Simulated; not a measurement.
**Single-point calculation of SrGaSiH**

System: SrGaSiH (P3m1, 4 atoms in the cell).
Method: DFT, PBEsol, all-electron LAPW, scalar-relativistic; levels at fixed fractional wave vectors of a strained or displaced cell, no spin polarisation.

The structure derives from an entry of the Crystallography Open Database. It belongs to a series of runs on one base structure; here: under -2 GPa. Figures and captions count atoms from 1; the log counts them from 0 in places.

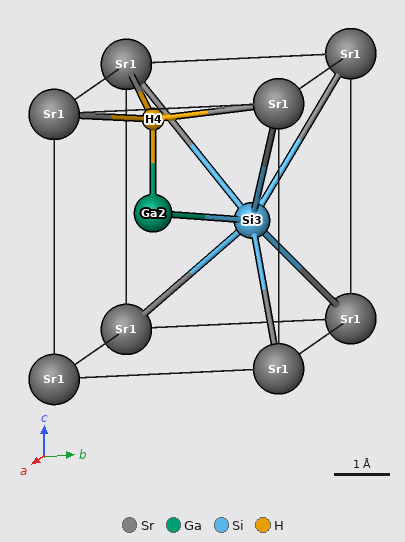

*The structure as given in the input (ball-and-stick view of the cell of the calculation, seen slightly off an axis; atoms are numbered from 1 in the order of the input). An atom can appear more than once, as a periodic image.*

## Input
```yaml
crystal:
  lattice:
    - [4.18248201993, 0.0, 0.0]
    - [-2.09124100996, 3.62213568013, 0.0]
    - [0.0, 0.0, 4.97267127443]
  atoms:
    - { symbol: Sr, position: [0.0, 0.0, -0.00178203012] }
    - { symbol: Ga, position: [0.666666666667, 0.333333333333, 0.549029111815] }
    - { symbol: Si, position: [0.333333333333, 0.666666666667, 0.445555689106] }
    - { symbol: H, position: [0.666666666667, 0.333333333333, 0.904097229201] }
kpoints:
  mp_grid: { grid: [10, 10, 8] }
scf:
  occupations: { method: fixed }
  convergence: { dr2_threshold: 1.0e-10 }
hamiltonian:
  xc: pbesol
  pseudopotentials: { kind: all_electron, lapw: { basis_error: 0.0005 } }
output:
  forces: true
  stress: true
  eigenstates:
    kpoints:
      - [0.0, 0.0, 0.0]
      - [0.5, -0.5, 0.0]
      - [0.0, 0.5, 0.0]
      - [0.5, 0.0, 0.0]
      - [-0.666666667, 0.333333333, 0.0]
      - [0.0, 0.0, 0.5]
      - [-0.5, 0.0, -0.5]
      - [-0.5, 0.5, 0.5]
      - [0.0, -0.5, 0.5]
  eigenvalues: true
```

Run on 1 thread of Intel Xeon (Sapphire Rapids), 64 GiB of memory available, shared host.

Launch command:
```bash
dft run input.yaml --threads 1 --pin off --max-ram 3072MiB --backend cpu --events-out ev --progress --plain --runs-dir out
```

## The program's output
```
LAPW: plane waves up to 10.047 Å⁻¹, error target 5.0e-4 eV per atom; small_component_spin mean_spin; H in spheres of 0.592 Å, 1 of its electrons in bands, Dirac shells []; Si in spheres of 1.173 Å, 12 of its electrons in bands, Dirac shells []; Ga in spheres of 1.173 Å, 21 of its electrons in bands, Dirac shells []; Sr in spheres of 1.173 Å, 28 of its electrons in bands, Dirac shells [] (how accurate: hamiltonian.pseudopotentials.lapw.basis_error, Limitations)
Engine: dft, x86_64-unknown-linux-gnu
Pseudopotentials: kind: all_electron
Pseudopotential: Sr, LAPW, valence charge 28, lapw/all_electron/scalar/gaussian/Sr, Koelling and Harmon's equation, gaussian nucleus
Pseudopotential: Ga, LAPW, valence charge 21, lapw/all_electron/scalar/gaussian/Ga, Koelling and Harmon's equation, gaussian nucleus
Pseudopotential: Si, LAPW, valence charge 12, lapw/all_electron/scalar/gaussian/Si, Koelling and Harmon's equation, gaussian nucleus
Pseudopotential: H, LAPW, valence charge 1, lapw/all_electron/scalar/gaussian/H, Koelling and Harmon's equation, gaussian nucleus
Functional definition: PBEsol
  exchange = pbesol_x
  correlation = pbesol_c
davidson cushion auto → on  (no smearing: the cushion is to keep the highest requested band from converging to the state above it; pin scf.eigensolver.cushion to override)
Crystal: 4 atoms, lattice volume = 75.334 Å³
Basis set: ecut = 384.5582422909936 eV, 1323 PW (Γ), exchange–correlation at level 2
Bands: 38, of which v1, the nominal top of the filled ones, is band 31 counted from 1 (30 counted from 0)
Symmetry: 6 space group operations
Space group: P3m1 (ITA 156), of the structure as read, at distance tolerance 4.2e-5 Å
k-points: 94 of 800 (time reversal used)
Non-local potential: Sr, projectors of the file, none
Non-local potential: Ga, projectors of the file, none
Non-local potential: Si, projectors of the file, none
Non-local potential: H, projectors of the file, none
Initial density: superposition of atomic densities (chi_scale 0.1, normalization cell, long waves kept (reshape's long-wave potential 0.00 eV rms))
Initial wavefunctions: plane waves of lowest kinetic energy (no species holds an atomic orbital)
Functional: x = pbesol(κ = 0.804, μ = 0.12345679012345678), c = pbesol(β = 0.046)
iter 1 solved again at ethr=1.89e-3 eV; its pass at ethr=1.00e-1 eV (dr2=1.17e0 eV) is discarded
SCF iter   1: F=—  HF=-147223.091481 eV  |F-HF|=—  |Δ(HF+E_count)|=         —  Δρ=3.58e-2  dr2=1.17e0  ethr=1.89e-3  ⟨swp⟩=2.0  Hψ=23281  notcnv=0
preconditioner: auto → Resta (q_TF=auto, 2.641 Å⁻¹)  ε∞=3.1  [insulator: Δε(μ)=0.870 eV  Ē_g=14.884 eV  n_scr=22 (ndim 8)  ℏωp=21.8 eV  f_vac=0.000  ε∞_Penn≈3.1]
SCF iter   2: F=—  HF=-147222.708570 eV  |F-HF|=—  |Δ(HF+E_count)|=   3.83e-1  Δρ=1.78e-2  dr2=3.14e-1  ethr=1.89e-3  ⟨swp⟩=3.0  Hψ=10517  notcnv=0
SCF iter   3: F=—  HF=-147222.639983 eV  |F-HF|=—  |Δ(HF+E_count)|=   6.86e-2  Δρ=6.21e-3  dr2=3.90e-2  ethr=5.06e-4  ⟨swp⟩=3.0  Hψ=10880  notcnv=0
SCF iter   4: F=—  HF=-147222.600055 eV  |F-HF|=—  |Δ(HF+E_count)|=   3.99e-2  Δρ=2.47e-3  dr2=5.89e-3  ethr=6.29e-5  ⟨swp⟩=3.0  Hψ=10759  notcnv=0
iter 5 solved again at ethr=3.13e-7 eV; its pass at ethr=9.50e-6 eV (dr2=1.94e-4 eV) is discarded
SCF iter   5: F=—  HF=-147222.600563 eV  |F-HF|=—  |Δ(HF+E_count)|=         —  Δρ=4.65e-4  dr2=1.94e-4  ethr=3.13e-7  ⟨swp⟩=2.0  Hψ=19096  notcnv=0
the basis was enlarged: its passes take 249.2 KiB over the memory plan, 1 of 1 planned eigensolver slots
SCF iter   6: F=—  HF=-147222.600560 eV  |F-HF|=—  |Δ(HF+E_count)|=   3.70e-6  Δρ=1.83e-4  dr2=2.79e-5  ethr=3.13e-7  ⟨swp⟩=3.0  Hψ=11087  notcnv=0
SCF iter   7: F=—  HF=-147222.600571 eV  |F-HF|=—  |Δ(HF+E_count)|=   1.14e-5  Δρ=4.83e-5  dr2=1.71e-6  ethr=4.50e-8  ⟨swp⟩=3.0  Hψ=11491  notcnv=0
SCF iter   8: F=—  HF=-147222.600571 eV  |F-HF|=—  |Δ(HF+E_count)|=   2.25e-7  Δρ=1.13e-5  dr2=1.34e-7  ethr=2.76e-9  ⟨swp⟩=3.0  Hψ=11333  notcnv=0
SCF iter   9: F=—  HF=-147222.600571 eV  |F-HF|=—  |Δ(HF+E_count)|=   1.61e-8  Δρ=3.63e-6  dr2=1.30e-8  ethr=2.16e-10  ⟨swp⟩=3.0  Hψ=11287  notcnv=0
SCF iter  10: F=—  HF=-147222.600571 eV  |F-HF|=—  |Δ(HF+E_count)|=  7.86e-10  Δρ=7.97e-7  dr2=6.74e-10  ethr=2.09e-11  ⟨swp⟩=3.0  Hψ=11493  notcnv=0
SCF iter  11: F=—  HF=-147222.600571 eV  |F-HF|=—  |Δ(HF+E_count)|=  2.33e-10  Δρ=1.99e-7  dr2=3.94e-11  ethr=7.84e-12 (applied; sched 1.09e-12)  ⟨swp⟩=2.0  Hψ=10380  notcnv=0
SCF iter  12: F=—  HF=-147222.600571 eV  |F-HF|=—  |Δ(HF+E_count)|=  5.82e-11  Δρ=7.15e-8  dr2=6.44e-12  ethr=7.84e-12 (applied; sched 1.00e-12)  ⟨swp⟩=2.0  Hψ=10380  notcnv=0
SCF iter  13: F=-147222.600571 eV  HF=-147222.600571 eV  |F-HF|=1.16e-10  |Δ(HF+E_count)|=  5.82e-11  Δρ=2.83e-8  dr2=9.07e-13  ethr=7.84e-12 (applied; sched 1.00e-12)  ⟨swp⟩=2.0  Hψ=10380  notcnv=0
SCF 1 converged in 13 iterations: F = -147222.600571 eV  dr2 = 9.07e-13
```

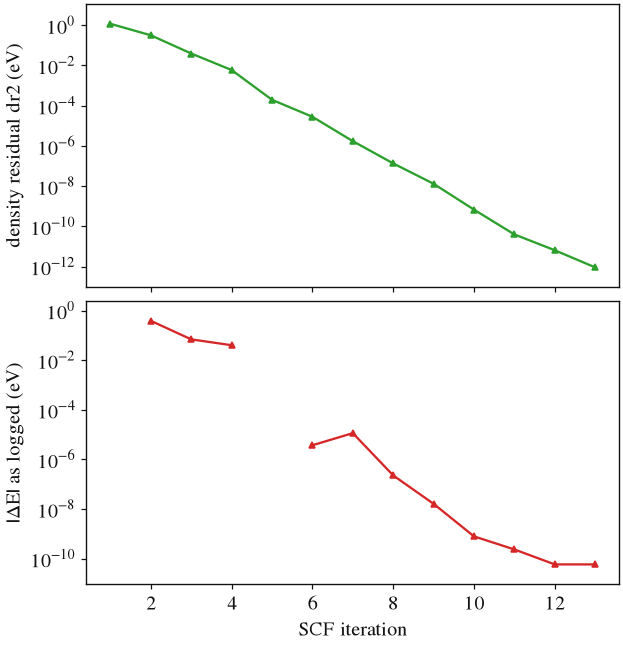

*Convergence of the self-consistent field: density residual dr2 and size of the energy change against the SCF iteration.*

The residual falls at every step.

```
NSCF: frozen V_eff on 9 k-points
SCF converged after 13 iterations
Free energy (F): -147222.600571 eV
Harris-Foulkes:  -147222.600571 eV  (|F-HF|=1.16e-10)
Internal energy: -147222.600571 eV  (E = F + TS)
E sigma→0 (E₀):  -147222.600571 eV
Fermi energy:    9.400584 eV
--- Per-component energies (eV) ---
  E_band       = -4813.570810
  E_kinetic    = 150830.838387
  E_xc         = -5392.917659
  E_electrostatic = -292660.521299  (all electrons and nuclei)
  E_smearing   = -0.000000  (= −TS)
  E_closure    = 0.000000  (closes the sum)
  E_atoms      = -147206.460104  (free atoms, spherical and without spin; not in F)
  Σ components = -147222.600571   (vs F -147222.600571, Δ=0.00e0)
  Basis errors (estimates in eV, not in F): energy 1.7e-4 per atom: plane waves 1.5e-4 (9.2e-5 summed), levels above the bands 0.0e0, relativity 4.3e-8, radial functions 1.9e-5, core shells 8.8e-11; eigenvalues (radial functions only) 2.6e-6; not estimated: angular momenta, meshes, grids; target (lapw.basis_error) 5.0e-4; muffin-tin radii H 0.592 Å, Si 1.173 Å, Ga 1.173 Å, Sr 1.173 Å
--- Forces (eV/Å), atoms counted from 1 ---
  atom   1  Sr     0.00000000     0.00000000     0.00103881
  atom   2  Ga    -0.00000000     0.00000000     0.00022099
  atom   3  Si     0.00000000    -0.00000000    -0.00064546
  atom   4  H      0.00000000    -0.00000000    -0.00061443
  max |Σ_I F_I| component: 8.30e-8 eV/Å
--- Stress (GPa, compression-positive) ---
       -2.001170      -0.000000      -0.000000
       -0.000000      -2.001170       0.000000
       -0.000000       0.000000      -1.989537
  P = ⅓ Tr σ = -1.9973 GPa (-19.973 kbar)
--- Band table (eV; the first three rows and the last of 94) ---
  k-point 0: bands = ["-317.9503", "-240.5572", "-240.5477", "-240.5477", "-133.9439", "-123.8760", "-112.7538", "-112.7508", "-112.7508", "-112.7438", "-112.7438", "-84.8628", "-84.8332", "-84.8332", "-80.1635", "-80.1635", "-80.1245", "-25.7485", "-7.8997", "-7.7079", "-7.7079", "-5.4967", "-5.4343", "-5.4343", "-5.3943", "-5.3943", "-0.7647", "4.8858", "7.6188", "8.6896", "8.6896", "10.2303", "12.5003", "12.5003", "13.6616", "13.6616", "13.6928", "13.8809"]
  k-point 1: bands = ["-317.9503", "-240.5572", "-240.5477", "-240.5477", "-133.9439", "-123.8760", "-112.7538", "-112.7508", "-112.7508", "-112.7438", "-112.7438", "-84.8628", "-84.8332", "-84.8332", "-80.1635", "-80.1635", "-80.1245", "-25.7483", "-7.9099", "-7.7075", "-7.7075", "-5.4957", "-5.4345", "-5.4345", "-5.3941", "-5.3941", "-0.6887", "4.5765", "7.9162", "8.7427", "8.7427", "10.3122", "12.1332", "12.1332", "13.4059", "13.4059", "13.5949", "14.4055"]
  k-point 2: bands = ["-317.9503", "-240.5572", "-240.5477", "-240.5477", "-133.9439", "-123.8760", "-112.7538", "-112.7508", "-112.7508", "-112.7438", "-112.7438", "-84.8628", "-84.8332", "-84.8332", "-80.1635", "-80.1635", "-80.1245", "-25.7480", "-7.9343", "-7.7066", "-7.7066", "-5.4934", "-5.4351", "-5.4351", "-5.3936", "-5.3936", "-0.4885", "3.9575", "8.5178", "8.8853", "8.8853", "10.4943", "11.6137", "11.6137", "12.8449", "12.8449", "13.0013", "15.0135"]
  k-point 93: bands = ["-317.9503", "-240.5572", "-240.5477", "-240.5477", "-133.9439", "-123.8760", "-112.7538", "-112.7508", "-112.7508", "-112.7438", "-112.7438", "-84.8628", "-84.8332", "-84.8331", "-80.1635", "-80.1635", "-80.1245", "-25.7305", "-7.9191", "-7.8866", "-7.8525", "-5.4647", "-5.4447", "-5.4221", "-5.3931", "-5.3888", "1.8326", "2.5561", "5.2798", "6.2002", "8.0333", "11.7058", "13.2757", "13.7263", "14.1551", "14.5964", "14.7784", "15.1205"]
```

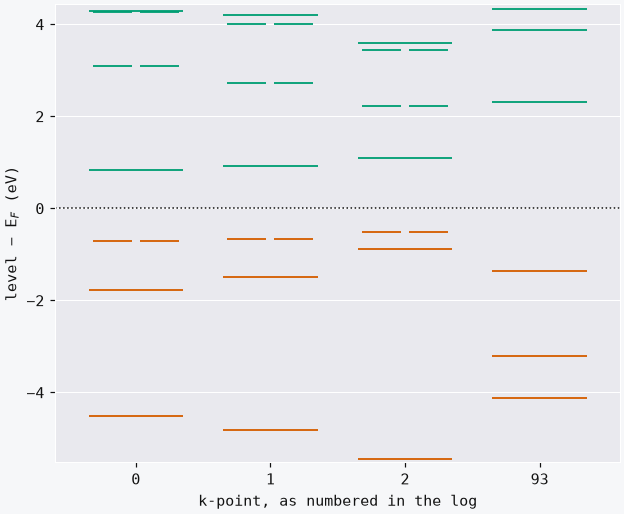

*Kohn–Sham levels near the Fermi level (dotted) at the few k-points that the log prints; levels within 0.02 eV of each other stand side by side.*

Among these points the highest filled and lowest empty levels are 1.34 eV apart; the gap on the full mesh, 0.36 eV, has an edge at a point that isn't printed.

## Key numbers

```tsv
quantity	value
outcome	converged
space group (tolerance 0.01 Å)	P3m1 (156)
electrons in bands (core shells apart)	62
free energy	−147222.6006 eV
Fermi energy	9.401 eV
gap on the k-point mesh	0.36 eV
pressure	−2.00 GPa
largest force (length of the vector)	0.001 eV/Å
wall time	2.7 min
peak memory	0.89 GiB
```
